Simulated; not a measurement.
**Geometry relaxation of Gd2Br3 (part 1 of 7)**

The run: geometry relaxation of Gd2Br3 (disordered cell, 15 atoms in the cell). Method and program: DFT PBEsol, scalar-relativistic, plane waves, PAW, spin-polarised.

The structure derives from a Materials Project entry. It belongs to a series of runs on one base structure; here: the quenched cell relaxed, volume free. Figures and captions count atoms from 1; the log counts them from 0 in places.

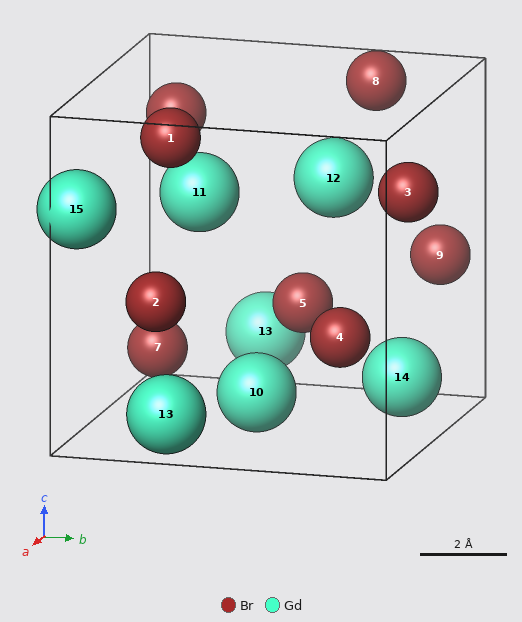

The starting structure (spheres-only view of the cell of the calculation, seen slightly off an axis; atoms are numbered from 1 in the order of the input). An atom can appear more than once, as a periodic image.

### Input
```yaml
crystal:
  lattice:
    - [8.1935051282, 0.0, 0.0]
    - [0.0, 8.1935051282, 0.0]
    - [0.0, 0.0, 8.1935051282]
  atoms:
    - { symbol: Br, position: [0.7481418822, 0.2835754052, 0.8963597912] }
    - { symbol: Br, position: [0.9670276236, 0.3044983949, 0.4677406947] }
    - { symbol: Br, position: [0.5559676627, 0.9346829577, 0.735810191] }
    - { symbol: Br, position: [0.6491054763, 0.7592828668, 0.3179919777] }
    - { symbol: Br, position: [0.2912959845, 0.5423488902, 0.3176789263] }
    - { symbol: Br, position: [0.2252816047, 0.1457771219, 0.8326632202] }
    - { symbol: Br, position: [0.4613558414, 0.1600817754, 0.1994848091] }
    - { symbol: Br, position: [0.0712638848, 0.6958499945, 0.9289379768] }
    - { symbol: Br, position: [0.08576686, 0.8911955878, 0.4339666618] }
    - { symbol: Gd, position: [0.5410730897, 0.4787524486, 0.1097164178], spin: 7.545 }
    - { symbol: Gd, position: [0.5028611592, 0.2975206138, 0.6770214005], spin: 7.545 }
    - { symbol: Gd, position: [0.3295673039, 0.6455750178, 0.7024814484], spin: 7.545 }
    - { symbol: Gd, position: [0.9827343961, 0.3402844764, 0.1428079247], spin: 7.545 }
    - { symbol: Gd, position: [0.3443265508, 0.8529619606, 0.1337487626], spin: 7.545 }
    - { symbol: Gd, position: [0.9005776645, 0.0491059105, 0.7057983801], spin: 7.545 }
basis:
  ecutwfc: 420
kpoints:
  mp_grid: { grid: [1, 1, 1] }
hamiltonian:
  xc: pbesol
scf:
  occupations: { method: gaussian, width: 0.05 }
  lower_state_search: "off"
output:
  forces: true
  stress: true
  eigenvalues: true
  populations: true
magnetization:
  spin_polarized: true
relax:
  adjacent_minimum: "off"
  f_tol: 0.05
  max_steps: 45
  cell: { stress_tol: 0.3, fix: [shape] }
```

Hardware: 8 threads of Arm Neoverse V1, 24 GiB of memory available, shared host.

Command:
```bash
dft run input.yaml --threads 8 --pin off --max-ram 14336MiB --backend cpu --events-out ev --progress --plain --runs-dir out
```

### What the program printed
```
Gd: projections on atomic orbitals take those of the free atom [Kr 4d10] 4f7 5s2 5p6 5d1 6s2, of charge +0.00 (hamiltonian.pseudopotentials.projection_atoms); the dataset's partial waves leave at most 2.5e-4 of an orbital's norm unspanned inside its sphere
Engine: dft, aarch64-unknown-linux-gnu
Pseudopotentials: kind: paw
Pseudopotential: Br, paw, valence charge 7, recommended cutoff 420 eV (normal), Br.paw
Pseudopotential: Gd, paw, valence charge 18, recommended cutoff 420 eV (normal), Gd.paw
Functional definition: PBEsol
  exchange = pbesol_x
  correlation = pbesol_c
Crystal: 15 atoms, lattice volume = 550.059 Å³
Basis set: ecut = 420 eV, 10827 PW (Γ), exchange–correlation on 120×120×120 points (8 copies of the dense FFT grid, shifted against one another)
Bands: 130, of which v1, the nominal top of the filled ones, is band 86 counted from 1 (85 counted from 0)
Symmetry: 1 space group operations
Space group: P1 (ITA 1), of the structure as read, at distance tolerance 8.2e-5 Å
Magnetic group: BNS 1.1 (UNI 1), of the structure as read, at distance tolerance 8.2e-5 Å
k-points: 1
Non-local potential: Br, projectors of the file, l = 0: 2, l = 1: 2, l = 2: 2
Non-local potential: Gd, projectors of the file, l = 0: 3, l = 1: 2, l = 2: 2, l = 3: 3
PAW form: soft (Blöchl's): semilocal exchange-correlation on the pseudo side does not see the compensation charge
PAW frozen core: Br, regenerated for the run's functional, and the local potential with it (the file was generated under x = pbe(κ = 0.804, μ = 0.2195149727645171), c = pbe(β = 0.06672455060314922))
PAW frozen core: Gd, regenerated for the run's functional, and the local potential with it (the file was generated under x = pbe(κ = 0.804, μ = 0.2195149727645171), c = pbe(β = 0.06672455060314922))
PAW one-centre angular grid: Br, 110 points (default); XC on 64 Gauss nodes
PAW one-centre angular grid: Gd, 590 points (default); XC on 64 Gauss nodes
Initial density: superposition of atomic densities (chi_scale 0.1, normalization cell, long waves kept (reshape's long-wave potential 0.21 eV rms))
Starting moments: Σ|m| = 45.27 μB on 6 of 15 sites
Initial wavefunctions: pseudopotential atomic-orbital guess
Functional: x = pbesol(κ = 0.804, μ = 0.12345679012345678), c = pbesol(β = 0.046)
SCF iter   1: F=—  HF=-80111.204191 eV  |F-HF|=—  |Δ(HF+E_count)|=         —  Δρ=4.76e-1 (↑1.62e-1 ↓4.76e-1)  dr2=3.01e3  dr2_m=1.61e2  M=6.650 μB ∫|m|=6.967 μB  β_m=0.02  ethr=3.10e-3  ⟨swp⟩=6.0  Hψ=999  notcnv=0
Mixer restart at iter 1: flushing history
preconditioner: auto → Kerker (q_TF=auto, 2.246 Å⁻¹)  [metal: Δε(μ)=0.040 eV  Ē_g=7.959 eV  σ=0.050 eV  W_gap=0.40  n_scr=92 (ndim 8)  ℏωp=18.2 eV  f_vac=0.066  D(μ)=61.76/eV (n_scr^D=846)]
spin=Collinear: Kerker preconditioning applied to the charge; magnetization (m = ρ↑ − ρ↓) channel mixes plain (no charge-response kernel on spin).
SCF iter   2: F=—  HF=-80048.449565 eV  |F-HF|=—  |Δ(HF+E_count)|=    6.28e1  Δρ=3.52e-1 (↑1.44e-1 ↓3.52e-1)  dr2=1.80e3  dr2_m=1.23e2  M=23.692 μB ∫|m|=24.418 μB  β_m=0.03  ethr=3.10e-3  ⟨swp⟩=4.5  Hψ=580  notcnv=0  defer=37
Mixer restart at iter 2: flushing history
SCF iter   3: F=—  HF=-80026.196276 eV  |F-HF|=—  |Δ(HF+E_count)|=    2.23e1  Δρ=2.95e-1 (↑1.34e-1 ↓2.95e-1)  dr2=1.03e3  dr2_m=1.03e2  M=27.675 μB ∫|m|=28.806 μB  β_m=0.00  ethr=3.10e-3  ⟨swp⟩=4.0  Hψ=584  notcnv=0  defer=43
Mixer restart at iter 3: flushing history
SCF iter   4: F=—  HF=-80023.354737 eV  |F-HF|=—  |Δ(HF+E_count)|=    2.84e0  Δρ=2.57e-1 (↑1.33e-1 ↓2.57e-1)  dr2=8.14e2  dr2_m=8.59e1  M=29.861 μB ∫|m|=30.759 μB  β_m=0.01  ethr=3.10e-3  ⟨swp⟩=1.5  Hψ=307  notcnv=0  defer=37
Mixer restart at iter 4: flushing history
SCF iter   5: F=—  HF=-80019.853371 eV  |F-HF|=—  |Δ(HF+E_count)|=    3.50e0  Δρ=1.54e-1 (↑1.31e-1 ↓1.54e-1)  dr2=4.17e2  dr2_m=4.65e1  M=32.749 μB ∫|m|=33.620 μB  β_m=0.01  ethr=3.10e-3  ⟨swp⟩=1.5  Hψ=249  notcnv=0  defer=37
Mixer restart at iter 5: flushing history
SCF iter   6: F=—  HF=-80017.689464 eV  |F-HF|=—  |Δ(HF+E_count)|=    2.16e0  Δρ=1.28e-1 (↑1.28e-1 ↓1.08e-1)  dr2=2.80e2  dr2_m=4.81e1  M=36.833 μB ∫|m|=37.548 μB  β_m=0.01  ethr=3.10e-3  ⟨swp⟩=1.5  Hψ=323  notcnv=0  defer=37
Mixer restart at iter 6: flushing history
SCF iter   7: F=—  HF=-80016.657926 eV  |F-HF|=—  |Δ(HF+E_count)|=    1.03e0  Δρ=1.26e-1 (↑1.26e-1 ↓1.01e-1)  dr2=2.01e2  dr2_m=4.86e1  M=37.000 μB ∫|m|=37.928 μB  β_m=0.04  ethr=3.10e-3  ⟨swp⟩=1.5  Hψ=243  notcnv=0  defer=37
Mixer restart at iter 7: flushing history
SCF iter   8: F=—  HF=-80015.457002 eV  |F-HF|=—  |Δ(HF+E_count)|=    1.20e0  Δρ=1.54e-1 (↑1.20e-1 ↓1.54e-1)  dr2=1.91e2  dr2_m=7.10e1  M=38.729 μB ∫|m|=39.982 μB  β_m=0.00  ethr=3.10e-3  ⟨swp⟩=2.0  Hψ=327  notcnv=0  defer=37
Mixer restart at iter 8: flushing history
SCF iter   9: F=—  HF=-80015.080177 eV  |F-HF|=—  |Δ(HF+E_count)|=   3.77e-1  Δρ=1.20e-1 (↑1.20e-1 ↓1.14e-1)  dr2=9.45e1  dr2_m=6.35e1  M=40.766 μB ∫|m|=41.717 μB  β_m=1.00  ethr=3.10e-3  ⟨swp⟩=1.5  Hψ=324  notcnv=0  defer=37
SCF iter  10: F=—  HF=-80014.755750 eV  |F-HF|=—  |Δ(HF+E_count)|=   3.24e-1  Δρ=2.61e-1 (↑2.47e-2 ↓2.61e-1)  dr2=4.99e2  dr2_m=8.95e1  M=35.000 μB ∫|m|=36.609 μB  β_m=0.30  ethr=3.10e-3  ⟨swp⟩=3.5  Hψ=785  notcnv=0  defer=39
SCF iter  11: F=—  HF=-80047.869984 eV  |F-HF|=—  |Δ(HF+E_count)|=    3.31e1  Δρ=2.58e-1 (↑2.32e-1 ↓2.58e-1)  dr2=1.36e3  dr2_m=1.04e2  M=27.000 μB ∫|m|=27.728 μB  β_m=0.30  ethr=3.10e-3  ⟨swp⟩=5.0  Hψ=656  notcnv=0  defer=41
SCF iter  12: F=—  HF=-80140.463060 eV  |F-HF|=—  |Δ(HF+E_count)|=    9.26e1  Δρ=3.71e-1 (↑3.13e-1 ↓3.71e-1)  dr2=2.63e3  dr2_m=1.78e2  M=17.000 μB ∫|m|=17.561 μB  β_m=0.30  ethr=3.10e-3  ⟨swp⟩=6.5  Hψ=773  notcnv=0  defer=39
SCF iter  13: F=—  HF=-80033.689150 eV  |F-HF|=—  |Δ(HF+E_count)|=    1.07e2  Δρ=2.77e-1 (↑2.77e-1 ↓2.28e-1)  dr2=1.58e3  dr2_m=5.27e1  M=23.249 μB ∫|m|=23.707 μB  β_m=0.30  ethr=3.10e-3  ⟨swp⟩=7.0  Hψ=755  notcnv=0  defer=36
SCF iter  14: F=—  HF=-80021.329685 eV  |F-HF|=—  |Δ(HF+E_count)|=    1.24e1  Δρ=2.75e-1 (↑2.00e-1 ↓2.75e-1)  dr2=1.13e3  dr2_m=1.08e2  M=29.016 μB ∫|m|=29.554 μB  β_m=0.30  ethr=3.10e-3  ⟨swp⟩=11.5  Hψ=793  notcnv=0  defer=37
SCF iter  15: F=—  HF=-80009.214632 eV  |F-HF|=—  |Δ(HF+E_count)|=    1.21e1  Δρ=2.36e-1 (↑1.71e-1 ↓2.36e-1)  dr2=1.06e3  dr2_m=4.84e1  M=26.832 μB ∫|m|=27.224 μB  β_m=0.30  ethr=3.10e-3  ⟨swp⟩=5.0  Hψ=701  notcnv=0  defer=37
Mixer restart at iter 15: flushing history
spin-set hold released at iteration 15 (site moments' squared step at or under half its running peak, from the soft ceiling on): the magnetisation degrees of freedom join the quasi-Newton model from the next iteration; the mixer history was flushed
SCF iter  16: F=—  HF=-80443.074964 eV  |F-HF|=—  |Δ(HF+E_count)|=    4.34e2  Δρ=3.64e-1 (↑3.64e-1 ↓2.89e-1)  dr2=3.61e3  dr2_m=4.49e1  M=16.677 μB ∫|m|=17.068 μB  β_m=0.16  ethr=3.10e-3  ⟨swp⟩=6.5  Hψ=1082  notcnv=0  defer=38  recentre
SCF iter  17: F=—  HF=-80076.212573 eV  |F-HF|=—  |Δ(HF+E_count)|=    3.67e2  Δρ=2.45e-1 (↑2.45e-1 ↓2.29e-1)  dr2=1.55e3  dr2_m=2.20e1  M=19.739 μB ∫|m|=20.179 μB  β_m=0.16  ethr=3.10e-3  ⟨swp⟩=9.0  Hψ=977  notcnv=0  defer=39
SCF iter  18: F=—  HF=-80056.392473 eV  |F-HF|=—  |Δ(HF+E_count)|=    1.98e1  Δρ=2.58e-1 (↑2.35e-1 ↓2.58e-1)  dr2=1.37e3  dr2_m=7.89e1  M=25.000 μB ∫|m|=25.410 μB  β_m=0.22  ethr=3.10e-3  ⟨swp⟩=5.5  Hψ=581  notcnv=0  defer=38
SCF iter  19: F=—  HF=-80031.530317 eV  |F-HF|=—  |Δ(HF+E_count)|=    2.49e1  Δρ=3.06e-1 (↑2.26e-1 ↓3.06e-1)  dr2=1.65e3  dr2_m=8.15e1  M=19.980 μB ∫|m|=20.343 μB  β_m=0.13  ethr=3.10e-3  ⟨swp⟩=7.0  Hψ=663  notcnv=0  defer=43
SCF iter  20: F=—  HF=-80040.769712 eV  |F-HF|=—  |Δ(HF+E_count)|=    9.24e0  Δρ=3.28e-1 (↑3.28e-1 ↓2.24e-1)  dr2=1.74e3  dr2_m=9.87e1  M=15.200 μB ∫|m|=15.816 μB  β_m=0.10  ethr=3.10e-3  ⟨swp⟩=8.0  Hψ=663  notcnv=0  defer=50
SCF iter  21: F=—  HF=-80012.789025 eV  |F-HF|=—  |Δ(HF+E_count)|=    2.80e1  Δρ=3.05e-1 (↑1.68e-1 ↓3.05e-1)  dr2=1.52e3  dr2_m=6.02e1  M=21.907 μB ∫|m|=22.262 μB  β_m=0.17  ethr=3.10e-3  ⟨swp⟩=5.5  Hψ=663  notcnv=0  defer=41
SCF iter  22: F=—  HF=-80036.171617 eV  |F-HF|=—  |Δ(HF+E_count)|=    2.34e1  Δρ=2.72e-1 (↑2.72e-1 ↓1.92e-1)  dr2=1.25e3  dr2_m=8.16e1  M=27.099 μB ∫|m|=27.370 μB  β_m=0.12  ethr=3.10e-3  ⟨swp⟩=5.0  Hψ=846  notcnv=0  defer=34
SCF iter  23: F=—  HF=-80018.165358 eV  |F-HF|=—  |Δ(HF+E_count)|=    1.80e1  Δρ=2.57e-1 (↑2.57e-1 ↓1.98e-1)  dr2=1.31e3  dr2_m=5.34e1  M=23.631 μB ∫|m|=24.106 μB  β_m=0.24  ethr=3.10e-3  ⟨swp⟩=4.0  Hψ=411  notcnv=0  defer=34
SCF iter  24: F=—  HF=-80008.267562 eV  |F-HF|=—  |Δ(HF+E_count)|=    9.90e0  Δρ=2.17e-1 (↑1.01e-1 ↓2.17e-1)  dr2=6.00e2  dr2_m=4.80e1  M=32.995 μB ∫|m|=33.264 μB  β_m=0.35  ethr=3.10e-3  ⟨swp⟩=4.0  Hψ=509  notcnv=0  defer=46
SCF iter  25: F=—  HF=-80029.959347 eV  |F-HF|=—  |Δ(HF+E_count)|=    2.17e1  Δρ=2.10e-1 (↑2.10e-1 ↓1.98e-1)  dr2=1.13e3  dr2_m=2.53e1  M=29.810 μB ∫|m|=30.144 μB  β_m=0.12  ethr=3.10e-3  ⟨swp⟩=7.0  Hψ=656  notcnv=0  defer=31
SCF iter  26: F=—  HF=-80013.640233 eV  |F-HF|=—  |Δ(HF+E_count)|=    1.63e1  Δρ=3.09e-1 (↑2.03e-1 ↓3.09e-1)  dr2=1.54e3  dr2_m=9.53e1  M=21.041 μB ∫|m|=22.002 μB  β_m=0.16  ethr=3.10e-3  ⟨swp⟩=5.0  Hψ=607  notcnv=0  defer=39
SCF iter  27: F=—  HF=-80006.170066 eV  |F-HF|=—  |Δ(HF+E_count)|=    7.47e0  Δρ=1.62e-1 (↑1.38e-1 ↓1.62e-1)  dr2=2.78e2  dr2_m=6.98e1  M=37.002 μB ∫|m|=37.327 μB  β_m=0.16  ethr=3.10e-3  ⟨swp⟩=5.0  Hψ=680  notcnv=0  defer=37
SCF iter  28: F=—  HF=-80006.290794 eV  |F-HF|=—  |Δ(HF+E_count)|=   1.21e-1  Δρ=1.58e-1 (↑9.37e-2 ↓1.58e-1)  dr2=3.15e2  dr2_m=3.53e1  M=36.545 μB ∫|m|=36.721 μB  β_m=0.09  ethr=3.10e-3  ⟨swp⟩=4.5  Hψ=460  notcnv=0  defer=35
SCF iter  29: F=—  HF=-80008.132935 eV  |F-HF|=—  |Δ(HF+E_count)|=    1.84e0  Δρ=1.57e-1 (↑1.30e-1 ↓1.57e-1)  dr2=3.12e2  dr2_m=5.45e1  M=36.550 μB ∫|m|=36.898 μB  β_m=0.03  ethr=3.10e-3  ⟨swp⟩=5.0  Hψ=596  notcnv=0  defer=36
SCF iter  30: F=—  HF=-80008.109588 eV  |F-HF|=—  |Δ(HF+E_count)|=   2.33e-2  Δρ=1.56e-1 (↑1.14e-1 ↓1.56e-1)  dr2=2.21e2  dr2_m=5.77e1  M=34.933 μB ∫|m|=35.311 μB  β_m=0.09  ethr=3.10e-3  ⟨swp⟩=2.0  Hψ=343  notcnv=0  defer=33
SCF iter  31: F=—  HF=-80012.174736 eV  |F-HF|=—  |Δ(HF+E_count)|=    4.07e0  Δρ=2.55e-1 (↑8.31e-2 ↓2.55e-1)  dr2=5.13e2  dr2_m=9.72e1  M=34.431 μB ∫|m|=35.016 μB  β_m=0.13  ethr=3.10e-3  ⟨swp⟩=3.0  Hψ=294  notcnv=0  defer=33
SCF iter  32: F=—  HF=-80014.887933 eV  |F-HF|=—  |Δ(HF+E_count)|=    2.71e0  Δρ=1.06e-1 (↑1.06e-1 ↓9.52e-2)  dr2=2.16e2  dr2_m=1.45e1  M=36.485 μB ∫|m|=36.927 μB  β_m=0.13  ethr=3.10e-3  ⟨swp⟩=3.5  Hψ=559  notcnv=0  defer=38
SCF iter  33: F=—  HF=-80015.857210 eV  |F-HF|=—  |Δ(HF+E_count)|=   9.69e-1  Δρ=2.40e-1 (↑4.23e-2 ↓2.40e-1)  dr2=3.94e2  dr2_m=7.94e1  M=32.409 μB ∫|m|=33.064 μB  β_m=0.20  ethr=3.10e-3  ⟨swp⟩=3.5  Hψ=503  notcnv=0  defer=40  recentre
SCF iter  34: F=—  HF=-80013.018765 eV  |F-HF|=—  |Δ(HF+E_count)|=    2.84e0  Δρ=8.20e-2 (↑8.20e-2 ↓7.37e-2)  dr2=6.81e1  dr2_m=1.83e1  M=40.288 μB ∫|m|=40.518 μB  β_m=0.21  ethr=3.10e-3  ⟨swp⟩=3.0  Hψ=452  notcnv=0  defer=36
SCF iter  35: F=—  HF=-80014.713168 eV  |F-HF|=—  |Δ(HF+E_count)|=    1.69e0  Δρ=2.77e-1 (↑3.19e-2 ↓2.77e-1)  dr2=5.71e2  dr2_m=1.02e2  M=35.004 μB ∫|m|=35.494 μB  β_m=0.16  ethr=3.10e-3  ⟨swp⟩=5.0  Hψ=496  notcnv=0  defer=32  recentre
SCF iter  36: F=—  HF=-80015.281080 eV  |F-HF|=—  |Δ(HF+E_count)|=   5.68e-1  Δρ=1.14e-1 (↑5.23e-2 ↓1.14e-1)  dr2=1.30e2  dr2_m=1.34e1  M=36.002 μB ∫|m|=36.310 μB  β_m=0.41  ethr=3.10e-3  ⟨swp⟩=4.5  Hψ=651  notcnv=0  defer=33
SCF iter  37: F=—  HF=-80023.275552 eV  |F-HF|=—  |Δ(HF+E_count)|=    7.99e0  Δρ=2.63e-1 (↑1.53e-1 ↓2.63e-1)  dr2=7.26e2  dr2_m=1.03e2  M=29.063 μB ∫|m|=29.761 μB  β_m=0.26  ethr=3.10e-3  ⟨swp⟩=4.0  Hψ=705  notcnv=0  defer=38  recentre
SCF iter  38: F=—  HF=-80030.152848 eV  |F-HF|=—  |Δ(HF+E_count)|=    6.88e0  Δρ=2.59e-1 (↑3.93e-2 ↓2.59e-1)  dr2=6.14e2  dr2_m=6.82e1  M=32.890 μB ∫|m|=33.655 μB  β_m=0.10  ethr=3.10e-3  ⟨swp⟩=4.0  Hψ=775  notcnv=0  defer=38
SCF iter  39: F=—  HF=-80014.739304 eV  |F-HF|=—  |Δ(HF+E_count)|=    1.54e1  Δρ=1.08e-1 (↑1.01e-1 ↓1.08e-1)  dr2=2.70e2  dr2_m=9.63e0  M=38.447 μB ∫|m|=38.743 μB  β_m=0.13  ethr=3.10e-3  ⟨swp⟩=4.5  Hψ=634  notcnv=0  defer=53
SCF iter  40: F=—  HF=-80013.542749 eV  |F-HF|=—  |Δ(HF+E_count)|=    1.20e0  Δρ=1.89e-1 (↑5.62e-2 ↓1.89e-1)  dr2=2.25e2  dr2_m=6.23e1  M=39.191 μB ∫|m|=39.725 μB  β_m=0.12  ethr=3.10e-3  ⟨swp⟩=3.0  Hψ=559  notcnv=0  defer=35
SCF iter  41: F=—  HF=-80012.757696 eV  |F-HF|=—  |Δ(HF+E_count)|=   7.85e-1  Δρ=5.82e-2 (↑5.82e-2 ↓4.62e-2)  dr2=2.68e1  dr2_m=9.34e0  M=43.000 μB ∫|m|=43.300 μB  β_m=0.04  ethr=3.10e-3  ⟨swp⟩=4.0  Hψ=569  notcnv=0  defer=36
SCF iter  42: F=—  HF=-80012.501365 eV  |F-HF|=—  |Δ(HF+E_count)|=   2.56e-1  Δρ=5.56e-2 (↑4.50e-2 ↓5.56e-2)  dr2=1.27e1  dr2_m=1.06e1  M=44.163 μB ∫|m|=44.445 μB  β_m=0.04  ethr=3.10e-3  ⟨swp⟩=3.0  Hψ=492  notcnv=0  defer=34
SCF iter  43: F=—  HF=-80012.348683 eV  |F-HF|=—  |Δ(HF+E_count)|=   1.53e-1  Δρ=4.15e-2 (↑3.00e-2 ↓4.15e-2)  dr2=7.94e0  dr2_m=5.05e0  M=44.629 μB ∫|m|=44.950 μB  β_m=0.09  ethr=3.10e-3  ⟨swp⟩=4.0  Hψ=411  notcnv=0  defer=34
SCF iter  44: F=—  HF=-80013.701671 eV  |F-HF|=—  |Δ(HF+E_count)|=    1.35e0  Δρ=1.84e-1 (↑2.32e-2 ↓1.84e-1)  dr2=2.66e2  dr2_m=4.48e1  M=39.003 μB ∫|m|=39.836 μB  β_m=0.10  ethr=3.10e-3  ⟨swp⟩=5.5  Hψ=513  notcnv=0  defer=29  recentre
SCF iter  45: F=—  HF=-80012.745351 eV  |F-HF|=—  |Δ(HF+E_count)|=   9.56e-1  Δρ=3.92e-2 (↑2.98e-2 ↓3.92e-2)  dr2=8.07e0  dr2_m=4.54e0  M=44.454 μB ∫|m|=44.770 μB  β_m=0.15  ethr=3.10e-3  ⟨swp⟩=3.5  Hψ=553  notcnv=0  defer=38
SCF iter  46: F=—  HF=-80014.371607 eV  |F-HF|=—  |Δ(HF+E_count)|=    1.63e0  Δρ=1.01e-1 (↑1.86e-2 ↓1.01e-1)  dr2=7.12e1  dr2_m=1.43e1  M=43.010 μB ∫|m|=43.403 μB  β_m=0.22  ethr=3.10e-3  ⟨swp⟩=3.5  Hψ=431  notcnv=0  defer=37  recentre
SCF iter  47: F=—  HF=-80013.625422 eV  |F-HF|=—  |Δ(HF+E_count)|=   7.46e-1  Δρ=5.94e-2 (↑1.78e-2 ↓5.94e-2)  dr2=1.78e1  dr2_m=6.29e0  M=44.968 μB ∫|m|=45.261 μB  β_m=0.16  ethr=3.10e-3  ⟨swp⟩=4.5  Hψ=530  notcnv=0  defer=34
```

The PBEsol cell relaxation behind this (15 atoms in its input) took 6.7 min of wall time on 8 threads of Arm Neoverse V1. The machine was shared, so the time is rough. The program was a development build.
